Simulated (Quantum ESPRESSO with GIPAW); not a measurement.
# Why Al(2) and Al(1) differ in the NMR of Al₂SiO₅

Al₂SiO₅ (space group Pnnm, No. 58). The magnetic shielding tensors come from a GIPAW calculation (PBEsol, Quantum ESPRESSO), after atoms and cell had been relaxed. The method adds up four parts: the currents of the core electrons, of the valence electrons as smooth waves, and two corrections for what these waves miss close to the nucleus, one diamagnetic and one paramagnetic.

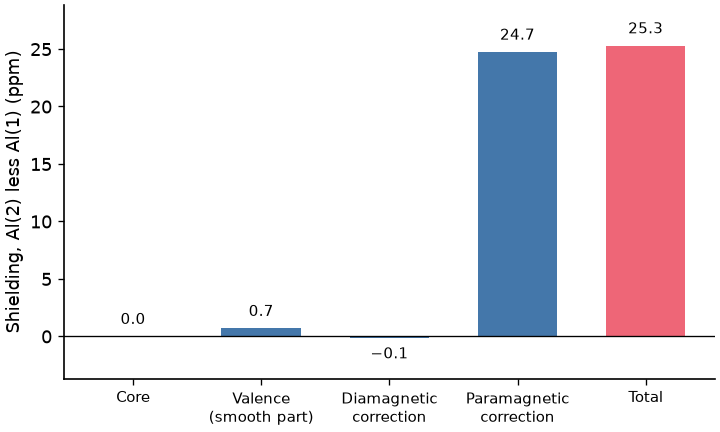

```
 site                neighbours   core  valence  diamagnetic corr. paramagnetic corr. shielding (ppm)
Al(1)  five O at 1.82 to 1.90 Å  765.9    −19.1                2.3              −236.3            512.7
Al(2)   six O at 1.84 to 2.07 Å  765.9    −18.4                2.1              −211.6            538.0
```

Al(2) is shielded by 25.3 ppm more than Al(1). Most of this, 24.7 ppm, comes from the paramagnetic correction. The core part is that of the free atom and so the same on both. The paramagnetic part depends on how easily the field mixes filled with empty states around the atom, which is where neighbours and bonds tell.

Wall times in the study that this comes from, which may hold more runs than are used here (PBEsol, Al2SiO5, 32 atoms, k-mesh 2×2×3, cutoff 55 Ry), all on 4 MPI ranks of Arm Neoverse V2, shared host:

| program | run | wall time |
| --- | --- | --- |
| Quantum ESPRESSO's pw.x | SCF | 6.2 min |
| Quantum ESPRESSO's gipaw.x | NMR shieldings | 19 min |

Each time is that of one step. Some steps read the files of earlier runs, which need not all be listed here.

[This study's Quantum ESPRESSO runs used a patched development version (8.0dev).]
